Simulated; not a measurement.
## A ladder of settings on glassy 77SiO2-6SrO-3MgO-10CaO-3Fe2O3 (mol %) (89 atoms)

Aim: see how far forces, energy, pressure and gap of glassy 77SiO2-6SrO-3MgO-10CaO-3Fe2O3 (mol %) (89 atoms) move when the settings change, and what each change costs. A setting counts as converged where the r.m.s. difference of forces stays under 1 % of the r.m.s. force.

Program: an electronic-structure code. Level of theory: Kohn-Sham DFT, PBE, PAW (set soft_2), plane waves. Results are calculated unless marked as measured.

## 1. The structure

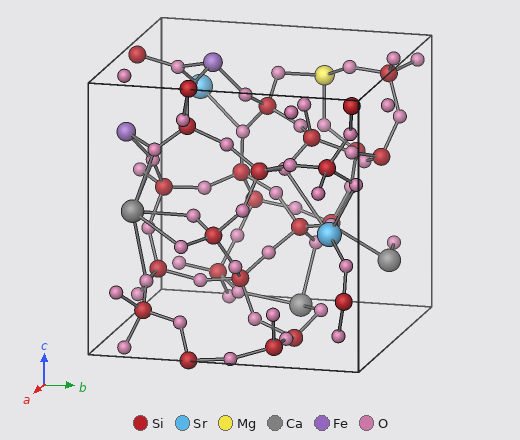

The starting structure, seen slightly off an axis (silicon red, strontium blue, magnesium yellow, calcium grey, iron purple, oxygen pink). Bonds to atoms that aren't drawn are left out. Some periodic images of atoms are drawn too.

The cell holds 89 atoms: 24 Si, 2 Sr, 1 Mg, 3 Ca, 2 Fe and 57 O. Cell: a = 10.523 Å, b = 10.523 Å, c = 10.523 Å, α = 90.0°, β = 90.0°, γ = 90.0°. 89 atoms (24 Si, 2 Sr, 1 Mg, 3 Ca, 2 Fe, 57 O) placed at random at 2.58 g/cm³, melted at 4000 K for 10 ps at fixed volume with the Morse and Coulomb pair potential with partial charges (Pedone, Malavasi, Menziani, Cormack and Segre, J. Phys. Chem. B 110, 11780 (2006)). Quenched from 4000 K to 300 K at 100 K/ps and fixed volume, held 10 ps at zero pressure, then minimised at fixed cell.

Limits known from the start: The quench rate of 100 K/ps far exceeds what a furnace or splat quench reaches, so expect more defects and frozen-in strain than in a real sample. The starting topology of bonds comes from the classical model, and needn't be the one that DFT or experiment would give. Without a Hubbard term or exact exchange, open shells on Fe are likely too delocalised. Only the Γ point is sampled in the main run, in a cell whose shortest periodic width is 11 Å.

## 2. Plane-wave single point

The first run fixes the reference, at a cutoff of 420 eV.

The input, input.yaml:

```yaml
crystal:
  lattice:
    - [10.5227, 0.0, 0.0]
    - [0.0, 10.5227, 0.0]
    - [0.0, 0.0, 10.5227]
  atoms:
    - { symbol: Si, position: [0.72651, 0.55933, 0.64587] }
    - { symbol: Si, position: [0.95708, 0.93359, 0.24512] }
    - { symbol: Si, position: [0.20732, 0.89777, 0.9034] }
    - { symbol: Si, position: [0.31767, 0.89981, 0.62277] }
    - { symbol: Si, position: [0.8529, 0.16306, 0.139] }
    - { symbol: Si, position: [0.30904, 0.47608, 0.78032] }
    - { symbol: Si, position: [0.48633, 0.6878, 0.71961] }
    - { symbol: Si, position: [0.07244, 0.74152, 0.57569] }
    - { symbol: Si, position: [0.21712, 0.26819, 0.13315] }
    - { symbol: Si, position: [0.44801, 0.13037, 0.49359] }
    - { symbol: Si, position: [0.91294, 0.95143, 0.95647] }
    - { symbol: Si, position: [0.59293, 0.65196, 0.00652] }
    - { symbol: Si, position: [0.83322, 0.83844, 0.70132] }
    - { symbol: Si, position: [0.56108, 0.44364, 0.20506] }
    - { symbol: Si, position: [0.75708, 0.39719, 0.40569] }
    - { symbol: Si, position: [0.56984, 0.1424, 0.22234] }
    - { symbol: Si, position: [0.05752, 0.64481, 0.29996] }
    - { symbol: Si, position: [0.97398, 0.36374, 0.99657] }
    - { symbol: Si, position: [0.89634, 0.65901, 0.04609] }
    - { symbol: Si, position: [0.26824, 0.36798, 0.51992] }
    - { symbol: Si, position: [0.03577, 0.35346, 0.36287] }
    - { symbol: Si, position: [0.76619, 0.30286, 0.80503] }
    - { symbol: Si, position: [0.45032, 0.03253, 0.97474] }
    - { symbol: Si, position: [0.34776, 0.60625, 0.35302] }
    - { symbol: Sr, position: [0.64313, 0.79538, 0.40829] }
    - { symbol: Sr, position: [0.17237, 0.19092, 0.80077] }
    - { symbol: Mg, position: [0.07412, 0.6236, 0.84609] }
    - { symbol: Ca, position: [0.3127, 0.92786, 0.24231] }
    - { symbol: Ca, position: [0.77891, 0.10386, 0.48192] }
    - { symbol: Ca, position: [0.29835, 0.59673, 0.05259] }
    - { symbol: Fe, position: [0.49049, 0.32322, 0.97488], spin: -5.0 }
    - { symbol: Fe, position: [0.64765, 0.04526, 0.73882], spin: 5.0 }
    - { symbol: O, position: [0.94509, 0.7361, 0.92683] }
    - { symbol: O, position: [0.96519, 0.67412, 0.18258] }
    - { symbol: O, position: [0.0685, 0.96636, 0.9249] }
    - { symbol: O, position: [0.4074, 0.73811, 0.38302] }
    - { symbol: O, position: [0.44602, 0.82485, 0.66522] }
    - { symbol: O, position: [0.29913, 0.50536, 0.45932] }
    - { symbol: O, position: [0.01881, 0.50079, 0.33556] }
    - { symbol: O, position: [0.51958, 0.05392, 0.11038] }
    - { symbol: O, position: [0.25421, 0.9509, 0.75973] }
    - { symbol: O, position: [0.8286, 0.92312, 0.8308] }
    - { symbol: O, position: [0.20438, 0.75176, 0.91658] }
    - { symbol: O, position: [0.43208, 0.42785, 0.84824] }
    - { symbol: O, position: [0.27437, 0.3754, 0.67114] }
    - { symbol: O, position: [0.65755, 0.29648, 0.44838] }
    - { symbol: O, position: [0.88924, 0.31312, 0.39029] }
    - { symbol: O, position: [0.89538, 0.89724, 0.10127] }
    - { symbol: O, position: [0.3429, 0.01359, 0.5249] }
    - { symbol: O, position: [0.74251, 0.66263, 0.0398] }
    - { symbol: O, position: [0.53492, 0.11274, 0.61327] }
    - { symbol: O, position: [0.09612, 0.88644, 0.25304] }
    - { symbol: O, position: [0.55199, 0.98729, 0.87466] }
    - { symbol: O, position: [0.58178, 0.61428, 0.62391] }
    - { symbol: O, position: [0.49319, 0.72373, 0.0889] }
    - { symbol: O, position: [0.88337, 0.30754, 0.11044] }
    - { symbol: O, position: [0.55754, 0.67914, 0.85829] }
    - { symbol: O, position: [0.27654, 0.14047, 0.17312] }
    - { symbol: O, position: [0.21492, 0.63064, 0.26564] }
    - { symbol: O, position: [0.72822, 0.91711, 0.61925] }
    - { symbol: O, position: [0.56659, 0.49881, 0.05994] }
    - { symbol: O, position: [0.86222, 0.09587, 0.9999] }
    - { symbol: O, position: [0.1289, 0.31553, 0.2496] }
    - { symbol: O, position: [0.32337, 0.94674, 0.98922] }
    - { symbol: O, position: [0.54221, 0.29088, 0.18336] }
    - { symbol: O, position: [0.321, 0.37193, 0.09319] }
    - { symbol: O, position: [0.36712, 0.25886, 0.4789] }
    - { symbol: O, position: [0.06945, 0.62074, 0.6614] }
    - { symbol: O, position: [0.79224, 0.69052, 0.69286] }
    - { symbol: O, position: [0.77386, 0.51008, 0.50874] }
    - { symbol: O, position: [0.10383, 0.27862, 0.01719] }
    - { symbol: O, position: [0.12462, 0.32749, 0.48482] }
    - { symbol: O, position: [0.20964, 0.80788, 0.57444] }
    - { symbol: O, position: [0.73448, 0.44051, 0.73847] }
    - { symbol: O, position: [0.65934, 0.27393, 0.90942] }
    - { symbol: O, position: [0.35652, 0.61076, 0.72776] }
    - { symbol: O, position: [0.45375, 0.51984, 0.27873] }
    - { symbol: O, position: [0.95922, 0.51432, 0.0078] }
    - { symbol: O, position: [0.1955, 0.48521, 0.87553] }
    - { symbol: O, position: [0.69362, 0.46094, 0.27914] }
    - { symbol: O, position: [0.77135, 0.18329, 0.71173] }
    - { symbol: O, position: [0.90933, 0.3259, 0.86372] }
    - { symbol: O, position: [0.40048, 0.16923, 0.92603] }
    - { symbol: O, position: [0.72274, 0.1396, 0.21372] }
    - { symbol: O, position: [0.03679, 0.71192, 0.43266] }
    - { symbol: O, position: [0.97219, 0.84339, 0.6409] }
    - { symbol: O, position: [0.85146, 0.91389, 0.35006] }
    - { symbol: O, position: [0.95799, 0.09184, 0.22441] }
    - { symbol: O, position: [0.5163, 0.09165, 0.35713] }
magnetization:
  spin_polarized: true
kpoints:
  mp_grid: { grid: [1, 1, 1] }
hamiltonian:
  xc: pbe
scf:
  occupations: { method: gaussian, width: 0.025 }
  lower_state_search: "off"
output:
  forces: true
  stress: true
  populations: true
  dos:
    method: { smearing: { sigma: 0.1 } }
    de: 0.1
    projected: { site_lists: { Ca: [Ca], Fe: [Fe], Mg: [Mg], O: [O], Si: [Si] } }
  eigenvalues: true
  write_density: true
  write_potential: true
  volumetric_format: npy
  elf: true
```

On the command line:

```bash
> dft run input.yaml --threads 8 --pin off --max-ram 15872MiB --backend cpu --events-out ev --progress --plain --runs-dir out
```

Numbers of over 12 decimals in the logs are rounded to 6 here.

Log:

```text
Engine: dft, x86_64-unknown-linux-gnu
Pseudopotentials: kind: paw
Pseudopotential: Si, paw, valence charge 4, recommended cutoff 420 eV (normal), Si.paw
Pseudopotential: Sr, paw, valence charge 10, recommended cutoff 420 eV (normal), Sr.paw
Pseudopotential: Mg, paw, valence charge 10, recommended cutoff 420 eV (normal), Mg.paw
Pseudopotential: Ca, paw, valence charge 10, recommended cutoff 420 eV (normal), Ca.paw
Pseudopotential: Fe, paw, valence charge 16, recommended cutoff 420 eV (normal), Fe.paw
Pseudopotential: O, paw, valence charge 6, recommended cutoff 420 eV (normal), O.paw
Functional definition: PBE
  parameter kappa = 0.804
  parameter beta = 0.066725
  exchange = pbe_x(kappa = kappa, mu = beta*pi^2/3)
  correlation = pbe_c(beta = beta)
Crystal: 89 atoms, lattice volume = 1165.149 Å³
Basis set: ecut = 420 eV, 22887 PW (Γ), exchange–correlation on 144×144×144 points (8 copies of the dense FFT grid, shifted against one another)
Bands: 359, of which v1, the nominal top of the filled ones, is band 265 counted from 1 (264 counted from 0)
Symmetry: 1 space group operations
Space group: P1 (ITA 1), of the structure as read, at distance tolerance 1.1e-4 Å
Magnetic group: BNS 1.1 (UNI 1), of the structure as read, at distance tolerance 1.1e-4 Å
k-points: 1
Non-local potential: Si, projectors of the file, l = 0: 2, l = 1: 2, l = 2: 2
Non-local potential: Sr, projectors of the file, l = 0: 3, l = 1: 2, l = 2: 2
Non-local potential: Mg, projectors of the file, l = 0: 3, l = 1: 2, l = 2: 1
Non-local potential: Ca, projectors of the file, l = 0: 3, l = 1: 2, l = 2: 2
Non-local potential: Fe, projectors of the file, l = 0: 3, l = 1: 2, l = 2: 3, l = 3: 1
Non-local potential: O, projectors of the file, l = 0: 2, l = 1: 2, l = 2: 1
PAW form: soft (Blöchl's): semilocal exchange-correlation on the pseudo side does not see the compensation charge
PAW one-centre angular grid: Si, 110 points (default); XC on 64 Gauss nodes
PAW one-centre angular grid: Sr, 110 points (default); XC on 64 Gauss nodes
PAW one-centre angular grid: Mg, 110 points (default); XC on 64 Gauss nodes
PAW one-centre angular grid: Ca, 110 points (default); XC on 64 Gauss nodes
PAW one-centre angular grid: Fe, 590 points (default); XC on 64 Gauss nodes
PAW one-centre angular grid: O, 110 points (default); XC on 64 Gauss nodes
Initial density: superposition of atomic densities (chi_scale 0.1, normalization cell, long waves kept (reshape's long-wave potential 0.71 eV rms))
Starting moments: Σ|m| = 10 μB on 2 of 89 sites
Starting magnetic order: compensated ferrimagnet; no operation exchanges its spin sublattices
Initial wavefunctions: pseudopotential atomic-orbital guess
Functional: x = pbe(κ = 0.804, μ = 0.219515), c = pbe(β = 0.066725)
SCF iter   1: F=—  HF=-71192.519583 eV  |F-HF|=—  |Δ(HF+E_count)|=         —  Δρ=1.29e-1 (↑1.28e-1 ↓1.29e-1)  dr2=8.07e2  dr2_m=6.37e1  M=-0.206 μB ∫|m|=1.020 μB  β_m=0.30  ethr=3.10e-3  ⟨swp⟩=7.0  Hψ=3417  notcnv=0  defer=149
preconditioner: auto → Resta (q_TF=auto, 2.393 Å⁻¹)  ε∞=3.6  [insulator: Δε(μ)=0.028 eV  Ē_g=14.847 eV  σ=0.025 eV  W_gap=0.57  n_scr=256 (ndim 8)  ℏωp=23.8 eV  f_vac=0.043  D(μ)=54.46/eV (n_scr^D=460)  ε∞_Penn≈3.6]
spin=Collinear: Resta preconditioning applied to the charge; magnetization (m = ρ↑ − ρ↓) channel mixes plain (no charge-response kernel on spin).
SCF iter   2: F=—  HF=-71208.770174 eV  |F-HF|=—  |Δ(HF+E_count)|=    1.63e1  Δρ=1.35e-1 (↑1.35e-1 ↓1.35e-1)  dr2=1.10e3  dr2_m=3.35e1  M=0.002 μB ∫|m|=0.566 μB  β_m=0.30  ethr=3.10e-3  ⟨swp⟩=3.5  Hψ=1893  notcnv=0  defer=176
SCF iter   3: F=—  HF=-71124.123961 eV  |F-HF|=—  |Δ(HF+E_count)|=    8.46e1  Δρ=4.02e-2 (↑3.73e-2 ↓4.02e-2)  dr2=8.59e1  dr2_m=9.86e-1  M=0.000 μB ∫|m|=6.210 μB  β_m=0.30  ethr=3.10e-3  ⟨swp⟩=3.0  Hψ=1897  notcnv=0  defer=176
SCF iter   4: F=—  HF=-71138.678793 eV  |F-HF|=—  |Δ(HF+E_count)|=    1.46e1  Δρ=1.24e-1 (↑1.24e-1 ↓5.21e-2)  dr2=5.18e2  dr2_m=1.53e1  M=0.000 μB ∫|m|=0.772 μB  β_m=0.30  ethr=3.10e-3  ⟨swp⟩=3.0  Hψ=1379  notcnv=0  defer=175
SCF iter   5: F=—  HF=-71117.458836 eV  |F-HF|=—  |Δ(HF+E_count)|=    2.12e1  Δρ=5.13e-2 (↑5.01e-2 ↓5.13e-2)  dr2=1.64e2  dr2_m=7.74e-1  M=0.000 μB ∫|m|=4.229 μB  β_m=0.30  ethr=3.10e-3  ⟨swp⟩=3.0  Hψ=1387  notcnv=0  defer=177
SCF iter   6: F=—  HF=-71112.751836 eV  |F-HF|=—  |Δ(HF+E_count)|=    4.71e0  Δρ=3.99e-2 (↑3.99e-2 ↓3.89e-2)  dr2=8.05e1  dr2_m=3.75e0  M=1.988 μB ∫|m|=4.695 μB  β_m=0.30  ethr=3.10e-3  ⟨swp⟩=2.5  Hψ=1225  notcnv=0  defer=176
SCF iter   7: F=—  HF=-71113.143279 eV  |F-HF|=—  |Δ(HF+E_count)|=   3.91e-1  Δρ=4.56e-2 (↑4.56e-2 ↓1.89e-2)  dr2=5.97e1  dr2_m=3.45e0  M=0.000 μB ∫|m|=6.115 μB  β_m=1.00  ethr=3.10e-3  ⟨swp⟩=3.0  Hψ=1223  notcnv=0  defer=176
SCF iter   8: F=—  HF=-71111.279033 eV  |F-HF|=—  |Δ(HF+E_count)|=    1.86e0  Δρ=2.74e-2 (↑2.67e-2 ↓2.74e-2)  dr2=2.17e0  dr2_m=7.11e0  M=0.000 μB ∫|m|=9.258 μB  β_m=1.00  ethr=3.10e-3  ⟨swp⟩=2.0  Hψ=1360  notcnv=0  defer=176
SCF iter   9: F=—  HF=-71111.256490 eV  |F-HF|=—  |Δ(HF+E_count)|=   2.25e-2  Δρ=1.07e-2 (↑7.72e-3 ↓1.07e-2)  dr2=1.82e0  dr2_m=4.09e-1  M=0.000 μB ∫|m|=9.922 μB  β_m=1.00  ethr=4.09e-4  ⟨swp⟩=2.5  Hψ=1225  notcnv=0  defer=177
SCF iter  10: F=—  HF=-71112.015544 eV  |F-HF|=—  |Δ(HF+E_count)|=   7.59e-1  Δρ=3.84e-3 (↑3.84e-3 ↓3.49e-3)  dr2=4.39e-1  dr2_m=1.39e-2  M=0.000 μB ∫|m|=9.890 μB  β_m=0.30  ethr=3.43e-4  ⟨swp⟩=2.5  Hψ=1227  notcnv=0  defer=176
[...]
spin-set hold released at iteration 10 (site moments contracting): the magnetisation degrees of freedom join the quasi-Newton model from the next iteration; the mixer history was flushed
[...]
SCF iter  13: F=—  HF=-71113.786972 eV  |F-HF|=—  |Δ(HF+E_count)|=   2.22e-1  Δρ=1.33e-3 (↑1.33e-3 ↓5.40e-4)  dr2=1.91e-2  dr2_m=7.93e-3  M=0.000 μB ∫|m|=9.964 μB  β_m=0.60  ethr=2.08e-5  ⟨swp⟩=4.0  Hψ=1378  notcnv=0  defer=177
SCF iter  14: F=—  HF=-71113.786873 eV  |F-HF|=—  |Δ(HF+E_count)|=   9.88e-5  Δρ=3.80e-4 (↑2.80e-4 ↓3.80e-4)  dr2=3.67e-3  dr2_m=3.14e-4  M=0.000 μB ∫|m|=9.960 μB  β_m=0.66  ethr=3.60e-6  ⟨swp⟩=2.0  Hψ=1081  notcnv=0  defer=177
SCF iter  15: F=—  HF=-71113.788578 eV  |F-HF|=—  |Δ(HF+E_count)|=   1.70e-3  Δρ=5.65e-4 (↑3.35e-4 ↓5.65e-4)  dr2=7.84e-3  dr2_m=6.21e-4  M=0.000 μB ∫|m|=9.966 μB  β_m=0.48  ethr=6.92e-7  ⟨swp⟩=2.0  Hψ=1082  notcnv=0  defer=177
SCF iter  16: F=—  HF=-71113.787652 eV  |F-HF|=—  |Δ(HF+E_count)|=   9.26e-4  Δρ=1.86e-4 (↑1.86e-4 ↓5.95e-5)  dr2=7.14e-4  dr2_m=8.15e-5  M=0.000 μB ∫|m|=9.963 μB  β_m=0.74  ethr=6.92e-7  ⟨swp⟩=2.0  Hψ=1080  notcnv=0  defer=177
SCF iter  17: F=—  HF=-71113.787704 eV  |F-HF|=—  |Δ(HF+E_count)|=   5.17e-5  Δρ=4.75e-5 (↑4.75e-5 ↓4.17e-5)  dr2=1.08e-4  dr2_m=1.53e-6  M=0.000 μB ∫|m|=9.964 μB  β_m=0.72  ethr=1.35e-7  ⟨swp⟩=2.0  Hψ=1071  notcnv=0  defer=177
SCF iter  18: F=—  HF=-71113.787739 eV  |F-HF|=—  |Δ(HF+E_count)|=   3.48e-5  Δρ=2.47e-5 (↑2.47e-5 ↓2.41e-5)  dr2=2.48e-5  dr2_m=1.04e-6  M=0.000 μB ∫|m|=9.964 μB  β_m=0.69  ethr=2.05e-8  ⟨swp⟩=2.0  Hψ=945  notcnv=0  defer=177
SCF iter  19: F=—  HF=-71113.789733 eV  |F-HF|=—  |Δ(HF+E_count)|=   1.99e-3  Δρ=1.29e-5 (↑8.88e-6 ↓1.29e-5)  dr2=4.10e-6  dr2_m=3.24e-7  M=0.000 μB ∫|m|=9.964 μB  β_m=0.70  ethr=4.69e-9  ⟨swp⟩=2.0  Hψ=1067  notcnv=0  defer=177
SCF iter  20: F=—  HF=-71113.789734 eV  |F-HF|=—  |Δ(HF+E_count)|=   6.02e-7  Δρ=7.99e-6 (↑7.99e-6 ↓5.03e-6)  dr2=1.85e-6  dr2_m=7.26e-8  M=0.000 μB ∫|m|=9.964 μB  β_m=0.66  ethr=7.75e-10  ⟨swp⟩=2.0  Hψ=1070  notcnv=0  defer=177
SCF iter  21: F=—  HF=-71113.789733 eV  |F-HF|=—  |Δ(HF+E_count)|=   1.48e-7  Δρ=3.09e-6 (↑3.09e-6 ↓1.72e-6)  dr2=2.27e-7  dr2_m=1.71e-8  M=0.000 μB ∫|m|=9.964 μB  β_m=0.62  ethr=3.49e-10  ⟨swp⟩=2.0  Hψ=1158  notcnv=0  defer=177
SCF iter  22: F=-71113.789733 eV  HF=-71113.789733 eV  |F-HF|=8.63e-9  |Δ(HF+E_count)|=  4.07e-10  Δρ=1.17e-6 (↑8.16e-7 ↓1.17e-6)  dr2=4.17e-8  dr2_m=3.63e-9  M=0.000 μB ∫|m|=9.964 μB  ethr=1.89e-11  ⟨swp⟩=23.5  Hψ=6943  notcnv=0
SCF 1 converged in 22 iterations: F = -71113.789733 eV  dr2 = 4.17e-8
  greatest PAW one-centre occupation: 1.003 electrons in one spin orbital (limit 2), on the Fe atom at site 30 (counted from 0), in its partial waves of l = 1
SCF converged after 22 iterations
Magnetization: 0.0000 μB (265.0000 up, 265.0000 down)
Absolute magnetization: 9.9656 μB (∫|ρ↑−ρ↓|, with the PAW one-centre terms)
Spin contamination: 4.9938 ħ² per cell (⟨S²⟩ above its minimum at these occupations)
Per-site moments (μB) at R_I (Å): [(-3.832520432385076e-5, 0.654792), (3.877667156426653e-5, 0.638203), (2.3593693720966708e-5, 0.636478), (2.148074236693406e-5, 0.650475), (-3.944749348578785e-6, 0.652805), [...]
Free energy (F): -71113.789733 eV
Harris-Foulkes:  -71113.789733 eV  (|F-HF|=8.63e-9)
Internal energy: -71113.789733 eV  (E = F + TS)
E sigma→0 (E₀):  -71113.789733 eV
Fermi energy:    5.435143 eV
--- Per-component energies (eV) ---
  E_band       = -3325.389870
  E_kinetic    = 13336.037930
  E_local      = -42969.091351  (includes V_loc(G=0)·N_el)
  E_nonlocal   = 4467.061512
  E_hartree    = 16313.693461
  E_xc         = -6598.831710
  E_vxc        = -7728.074627  (∫ρ·V_xc dr)
  E_paw        = -32364.256336  (= ΣΔE_a)
  E_vpaw       = -3058.867700  (= ΣTr[D̂ρ^β])
  E_aug_tail   = 0.147784  (compensation charges beyond the density's cutoff)
  E_ewald      = -23298.551024
  E_smearing   = -0.000000  (= −TS)
  E_closure    = 0.000000  (closes the sum)
  Σ components = -71113.789733   (vs F -71113.789733, Δ=0.00e0)
--- Forces (eV/Å), atoms counted from 1 ---
  atom   1  Si    -0.15233252    -0.05308232     0.14253035
  atom   2  Si    -1.08730992     1.64217915    -1.97148466
  atom   3  Si    -0.62906511    -0.08162807    -1.34902134
  atom   4  Si    -0.82655191    -0.61233028     1.94092427
  atom   5  Si     1.31990574    -1.67946637    -1.14659902
  atom   6  Si     0.59816590     1.02522674     0.11814352
  atom   7  Si     0.16912621    -1.12735346     1.47959684
  atom   8  Si    -0.42773292    -0.52703171     1.26005518
  atom   9  Si    -0.11313489     0.86223044     0.18379237
  atom  10  Si    -0.75507191     0.16775740     0.59429251
  atom  11  Si     1.00754929    -0.12490126     2.54217548
  atom  12  Si    -0.04575520    -0.49738190     0.35073304
  atom  13  Si     0.42359905    -0.75922286    -0.22211863
  atom  14  Si     0.45351467    -0.12415432     0.28337629
[...]
atom  88  O      0.68997016     0.76699503     1.06334387
  atom  89  O     -0.17891312    -1.20128653     0.37414545
  max |Σ_I F_I| component: 8.06e-5 eV/Å
--- Stress (GPa, compression-positive) ---
        3.818017       1.016120       0.497019
        1.016120       5.844421       0.734537
        0.497021       0.734537       6.307730
  P = ⅓ Tr σ = 5.3234 GPa (53.234 kbar)
--- Band table (eV) ---
  k-point 0 ↑: bands = ["-85.6789", "-80.2085", "-67.7981", "-51.7539", [... 343 levels ...], "14.1142", "14.1835", "14.2177", "14.2552", "14.2817", "14.3522", "14.4535", "14.4640", "14.5186", "14.5406", "14.5875", "14.6774"]
  k-point 0 ↓: bands = ["-84.9705", "-80.9591", "-67.7982", "-51.0237", [... 343 levels ...], "14.1214", "14.2024", "14.2118", "14.2734", "14.2899", "14.3479", "14.4507", "14.4830", "14.5192", "14.5424", "14.6021", "14.6469"]
--- Löwdin populations: 89 sites ---
  site symbol       q [e]    m [muB]
     0     Si      2.2269    -0.0001
     1     Si      2.3323     0.0000
     2     Si      2.3082     0.0001
[...]
88      O      6.8209     0.0028
  spilling = 0.012654 (of n_electrons = 530.000000)
```

The job ended after 27 s (8 threads of Intel Xeon Platinum 8488C (Sapphire Rapids), shared host; peak memory 2.6 GiB).

In the SCF lines HF is the Harris–Foulkes energy and dr2 the Hartree energy of the density residual, in eV; the loop may stop once dr2 is under the threshold and the program's other checks hold. Hψ counts applications of the Hamiltonian.

Numbers from this run:

- free energy: -71113.7897 eV
- free energy per atom: -799.0313 eV/atom
- SCF cycles: 22
- pressure: 5.323 GPa
- r.m.s. force component: 0.9298 eV/Å
- longest force: 3.166 eV/Å
- Fermi energy: 5.435 eV
- gap (highest filled to lowest empty level): 0.5266 eV
- absolute moment: 9.966 μB
- spilling of the projection: 0.01265

The r.m.s. force component of 0.93 eV/Å and the pressure of 5.3 GPa set the scale for the differences below.

[end of part 1 of 4]

[Logs are printed without paths, hosts, clocks, repeated set-up lines and the standing remarks that a program may print on its own settings, such as how far it seeks lower states.]

[Hosts, paths, dates, database ids (printed as entryN), source tags and the programs' standing remarks are cut or masked in the printed files.]
